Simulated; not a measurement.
**What a change does: single-point calculation on MgS**

System: MgS (Imm2, 2 atoms in the cell).
Method of run 1: DFT r2SCAN, scalar-relativistic, plane waves, PAW, no spin polarisation.

The structure derives from an entry of the Crystallography Open Database. Text and figures count atoms from 1; the logs count them from 0 in places.

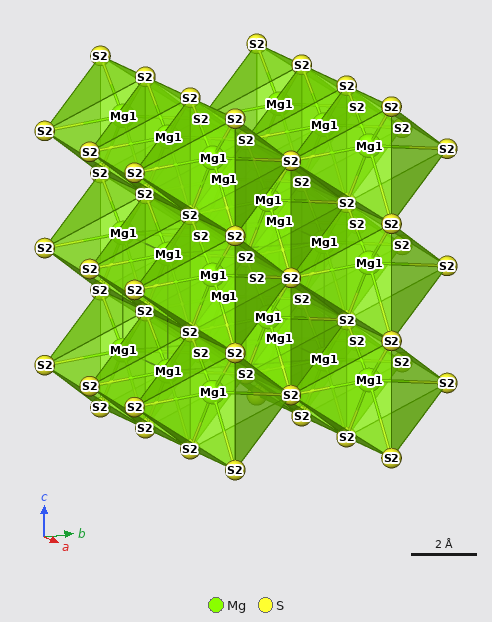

The input geometry (polyhedral view of the cell 2 times as large as that of the calculation, set on its symmetry axes, repeated 2 × 1 × 2, seen slightly off an axis; polyhedra are completed across the faces of the cell; atoms are numbered from 1 in the order of the input).

**Input, run 1**
```yaml
crystal:
  lattice:
    - [0.0, 2.60165, 2.60165]
    - [2.60165, 0.0, 2.60165]
    - [2.60165, 2.60165, 0.0]
  atoms:
    - { symbol: Mg, position: [0.0, 0.0, 0.0] }
    - { symbol: S, position: [0.5, 0.5, 0.4231257087] }
basis:
  ecutwfc: 500
kpoints:
  mp_grid: { grid: [8, 8, 8] }
hamiltonian:
  xc: r2scan
scf:
  occupations: { method: gaussian, width: 0.05 }
output:
  forces: true
  stress: true
  eigenvalues: true
```

Hardware: 1 thread of an x86-64 CPU, shared host.

**Output, shortened to warnings, some set-up lines, iterations and results (run 1)**
```
Basis set: ecut = 500 eV, 893 PW (Γ), exchange–correlation on 108×108×108 points (64 copies of the dense FFT grid, shifted against one another)
Symmetry: 4 space group operations
k-points: 95 of 512 (time reversal used)
Initial density: superposition of atomic densities (neutral atoms: chi_scale 0, normalization atom), corrected by the library's trained network
[...]
SCF iter   1: F=—  HF=-2835.409597 eV  |F-HF|=—  |Δ(HF+E_count)|=         —  Δρ=7.03e-3  dr2=6.67e-3  dr2_τ=8.46e-3  ethr=1.77e-3  ⟨swp⟩=5.4  Hψ=7013  notcnv=0
SCF iter   2: F=—  HF=-2835.454905 eV  |F-HF|=—  |Δ(HF+E_count)|=   4.53e-2  Δρ=2.90e-3  dr2=2.10e-3  dr2_τ=5.36e-5  ethr=4.17e-5  ⟨swp⟩=2.0  Hψ=3040  notcnv=0
SCF iter   3: F=—  HF=-2835.455246 eV  |F-HF|=—  |Δ(HF+E_count)|=   3.41e-4  Δρ=8.42e-4  dr2=1.95e-4  dr2_τ=1.88e-5  ethr=1.31e-5  ⟨swp⟩=2.1  Hψ=1481  notcnv=0
SCF iter   4: F=—  HF=-2835.455209 eV  |F-HF|=—  |Δ(HF+E_count)|=   3.69e-5  Δρ=1.45e-4  dr2=4.11e-6  dr2_τ=5.02e-7  ethr=1.22e-6  ⟨swp⟩=2.1  Hψ=1499  notcnv=0
SCF iter   5: F=—  HF=-2835.455213 eV  |F-HF|=—  |Δ(HF+E_count)|=   3.94e-6  Δρ=1.37e-5  dr2=2.02e-8  dr2_τ=4.27e-9  ethr=2.57e-8  ⟨swp⟩=2.9  Hψ=1838  notcnv=0
SCF iter   6: F=-2835.455213 eV  HF=-2835.455213 eV  |F-HF|=7.07e-9  |Δ(HF+E_count)|=   4.15e-8  Δρ=4.85e-6  dr2=9.80e-9  dr2_τ=4.20e-10  ethr=1.26e-10  ⟨swp⟩=2.1  Hψ=3909  …
SCF 1 converged in 6 iterations: F = -2835.455213 eV  dr2 = 9.80e-9
SCF converged after 6 iterations
Free energy (F): -2835.455213 eV
Harris-Foulkes:  -2835.455213 eV  (|F-HF|=7.07e-9)
Internal energy: -2835.455213 eV  (E = F + TS)
E sigma→0 (E₀):  -2835.455213 eV
Fermi energy:    7.883010 eV
--- Per-component energies (eV) ---
  E_band       = -349.049986
  E_kinetic    = 185.433724
  E_local      = -1675.856062  (includes V_loc(G=0)·N_el)
  E_nonlocal   = 123.686829
  E_hartree    = 598.119301
  E_xc         = -120.938764
  E_vxc        = -136.560880  (∫ρ·V_xc dr)
  E_paw        = -906.095098  (= ΣΔE_a)
  E_vpaw       = -48.994536  (= ΣTr[D̂ρ^β])
  E_aug_tail   = -0.000001  (compensation charges beyond the density's cutoff)
  E_vtau       = 7.003664  (kinetic-family band-sum trace: ∫τ·v_τ [+ j·A + Jᵃ·Aᵃ] dr)
  E_ewald      = -1039.669167
  E_core_change = -0.135975  (= ΣΔE_core)
  E_smearing   = -0.000000  (= −TS)
  E_closure    = 0.000000  (closes the sum)
  Σ components = -2835.455213   (vs F -2835.455213, Δ=0.00e0)
--- Forces (eV/Å), atoms counted from 1 ---
  atom   1  Mg    -0.63747233    -0.63747233     0.00000000
  atom   2  S      0.63746044     0.63746044     0.00000000
  max |Σ_I F_I| component: 1.19e-5 eV/Å
--- Stress (GPa, compression-positive) ---
        4.378722      -0.724634       0.000000
       -0.724634       4.378722       0.000000
       -0.000000       0.000000      -0.644597
  P = ⅓ Tr σ = 2.7043 GPa (27.043 kbar)
```

The input of run 2 differs as follows (lines with − go, lines with + come):
```diff
-    - { symbol: S, position: [0.5, 0.5, 0.4231257087] }
+    - { symbol: S, position: [0.5, 0.5, 0.4615628543] }
```

Predict how the results change.

With the same functional and potentials, run 2 lies 46.0 meV per atom lower. The pressure goes from 2.70 to 0.67 GPa. The largest force goes from 0.902 to 0.415 eV/Å. The number of SCF iterations is the same.

**Output, shortened to warnings, some set-up lines, iterations and results (run 2)**
```
Basis set: ecut = 500 eV, 893 PW (Γ), exchange–correlation on 108×108×108 points (64 copies of the dense FFT grid, shifted against one another)
Symmetry: 4 space group operations
k-points: 95 of 512 (time reversal used)
Initial density: superposition of atomic densities (neutral atoms: chi_scale 0, normalization atom), corrected by the library's trained network
[...]
SCF iter   1: F=—  HF=-2835.500689 eV  |F-HF|=—  |Δ(HF+E_count)|=         —  Δρ=7.02e-3  dr2=6.62e-3  dr2_τ=7.63e-3  ethr=1.77e-3  ⟨swp⟩=5.3  Hψ=6918  notcnv=0
SCF iter   2: F=—  HF=-2835.546852 eV  |F-HF|=—  |Δ(HF+E_count)|=   4.62e-2  Δρ=2.90e-3  dr2=2.12e-3  dr2_τ=5.39e-5  ethr=4.14e-5  ⟨swp⟩=2.0  Hψ=3040  notcnv=0
SCF iter   3: F=—  HF=-2835.547169 eV  |F-HF|=—  |Δ(HF+E_count)|=   3.16e-4  Δρ=8.55e-4  dr2=2.09e-4  dr2_τ=2.04e-5  ethr=1.32e-5  ⟨swp⟩=2.1  Hψ=1497  notcnv=0
SCF iter   4: F=—  HF=-2835.547123 eV  |F-HF|=—  |Δ(HF+E_count)|=   4.55e-5  Δρ=1.53e-4  dr2=4.74e-6  dr2_τ=4.75e-7  ethr=1.30e-6  ⟨swp⟩=2.0  Hψ=1478  notcnv=0
SCF iter   5: F=—  HF=-2835.547125 eV  |F-HF|=—  |Δ(HF+E_count)|=   1.57e-6  Δρ=1.24e-5  dr2=1.80e-8  dr2_τ=3.76e-9  ethr=2.96e-8  ⟨swp⟩=2.4  Hψ=1878  notcnv=0
SCF iter   6: F=-2835.547125 eV  HF=-2835.547125 eV  |F-HF|=6.84e-9  |Δ(HF+E_count)|=   2.86e-8  Δρ=4.79e-6  dr2=8.72e-9  dr2_τ=3.80e-10  ethr=1.13e-10  ⟨swp⟩=2.1  Hψ=3839  …
SCF 1 converged in 6 iterations: F = -2835.547125 eV  dr2 = 8.72e-9
SCF converged after 6 iterations
Free energy (F): -2835.547125 eV
Harris-Foulkes:  -2835.547125 eV  (|F-HF|=6.84e-9)
Internal energy: -2835.547125 eV  (E = F + TS)
E sigma→0 (E₀):  -2835.547125 eV
Fermi energy:    7.888460 eV
--- Per-component energies (eV) ---
  E_band       = -349.295643
  E_kinetic    = 185.032023
  E_local      = -1669.365939  (includes V_loc(G=0)·N_el)
  E_nonlocal   = 123.607878
  E_hartree    = 595.012616
  E_xc         = -120.777701
  E_vxc        = -136.330488  (∫ρ·V_xc dr)
  E_paw        = -906.205150  (= ΣΔE_a)
  E_vpaw       = -49.252855  (= ΣTr[D̂ρ^β])
  E_aug_tail   = -0.000001  (compensation charges beyond the density's cutoff)
  E_vtau       = 6.990052  (kinetic-family band-sum trace: ∫τ·v_τ [+ j·A + Jᵃ·Aᵃ] dr)
  E_ewald      = -1042.714876
  E_core_change = -0.135975  (= ΣΔE_core)
  E_smearing   = -0.000000  (= −TS)
  E_closure    = -0.000000  (closes the sum)
  Σ components = -2835.547125   (vs F -2835.547125, Δ=0.00e0)
--- Forces (eV/Å), atoms counted from 1 ---
  atom   1  Mg    -0.29361640    -0.29361640     0.00000000
  atom   2  S      0.29360895     0.29360895     0.00000000
  max |Σ_I F_I| component: 7.45e-6 eV/Å
--- Stress (GPa, compression-positive) ---
        1.092695      -0.144571      -0.000000
       -0.144571       1.092695       0.000000
        0.000000       0.000000      -0.175222
  P = ⅓ Tr σ = 0.6701 GPa (6.701 kbar)
```

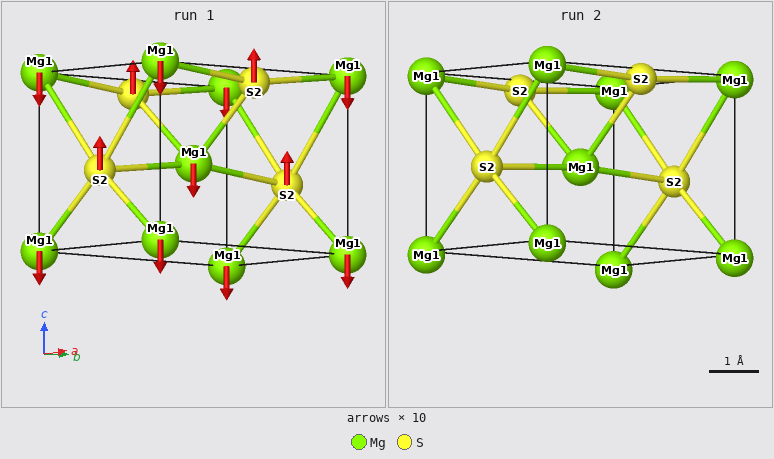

The two input geometries at one scale (ball-and-stick view of the cell 2 times as large as that of the calculation, set on its symmetry axes, seen at an oblique angle). The red arrows on the first give the shifts of the atoms relative to the cell, magnified 10 times. The largest moves, 0.071 Å, are those of Mg1 and S2. Largest moves by element: S 0.071 Å, Mg 0.071 Å. The cell doesn't change. Among the contacts that change: Mg1–S2 2.809 → 2.704 Å.

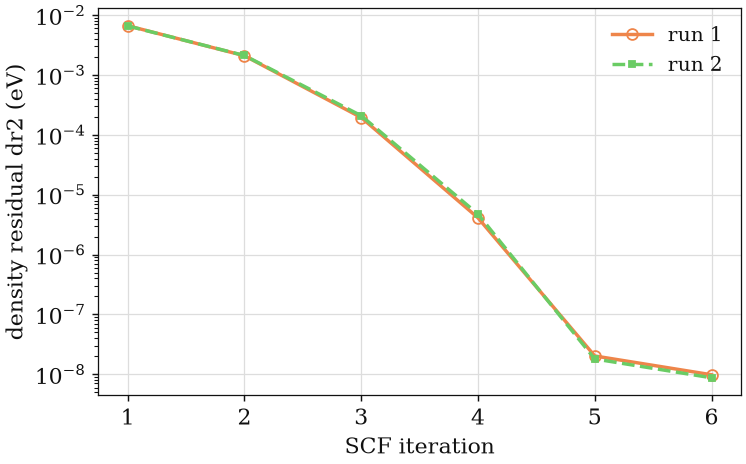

Convergence of the two runs: density residual dr2 against the SCF iteration. Run 1 takes 6 iterations in all, and run 2 takes 6.

**The two runs side by side**

| quantity | run 1 | run 2 |
| --- | --- | --- |
| outcome | converged | converged |
| free energy per atom (eV) | −1417.7276 | −1417.7736 |
| gap on the mesh (eV) | 3.48 | 3.47 |
| pressure (GPa) | 2.70 | 0.67 |
| largest force (eV/Å) | 0.902 | 0.415 |
| SCF iterations | 6 | 6 |
| irreducible k-points | 95 | 95 |
| plane waves at Γ | 893 | 893 |
| wall time (shared host) | 4.7 s | 4.6 s |
